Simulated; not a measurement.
# Birefringence of NaScSe₂

NaScSe₂ in the trigonal space group R3̄m, a = 3.919 Å and c = 20.708 Å. The run used r²SCAN, for independent particles, on a mesh of 8 × 8 × 8 k-points.

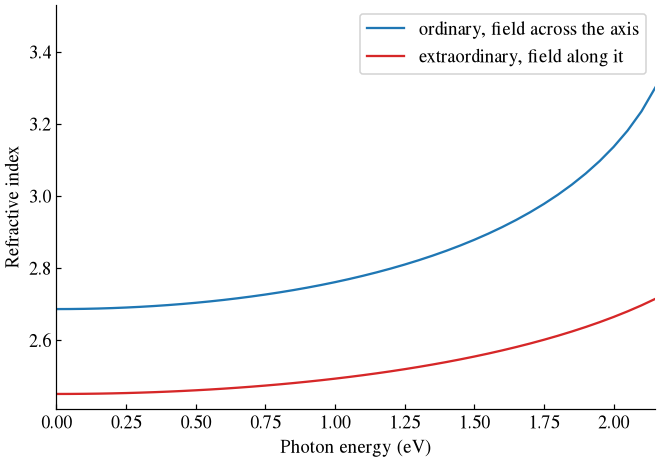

```
photon energy (eV)  ordinary  extraordinary  difference
                 0     2.686          2.450      −0.236
                 1     2.760          2.493      −0.267
                 2     3.136          2.664      −0.472
```

In this calculation the crystal is optically negative below the gap: light polarised along the optic axis sees the lower index, and the difference far below the gap is −0.236. At 2.1 eV, just below the smallest vertical gap on the mesh of 2.31 eV, it is −0.538. Local fields are left out. They act differently on the two directions and can change the difference.

Weak waves in the curves can still stem from the k-mesh. Excitons, which would raise the index near the gap, are left out. The smallest gap of all, 1.68 eV on the mesh, is indirect; the weak absorption that sets in there needs phonons and is missing here. Since r²SCAN tends to underestimate gaps, a measured index is probably lower.

Run time: 84 s on 4 threads of Intel Xeon Platinum 8488C (Sapphire Rapids), shared host (SCF and optical response, r2SCAN, NaScSe2, 4 atoms, k-mesh 7×7×7, cutoff 500 eV, dense mesh 8×8×8).
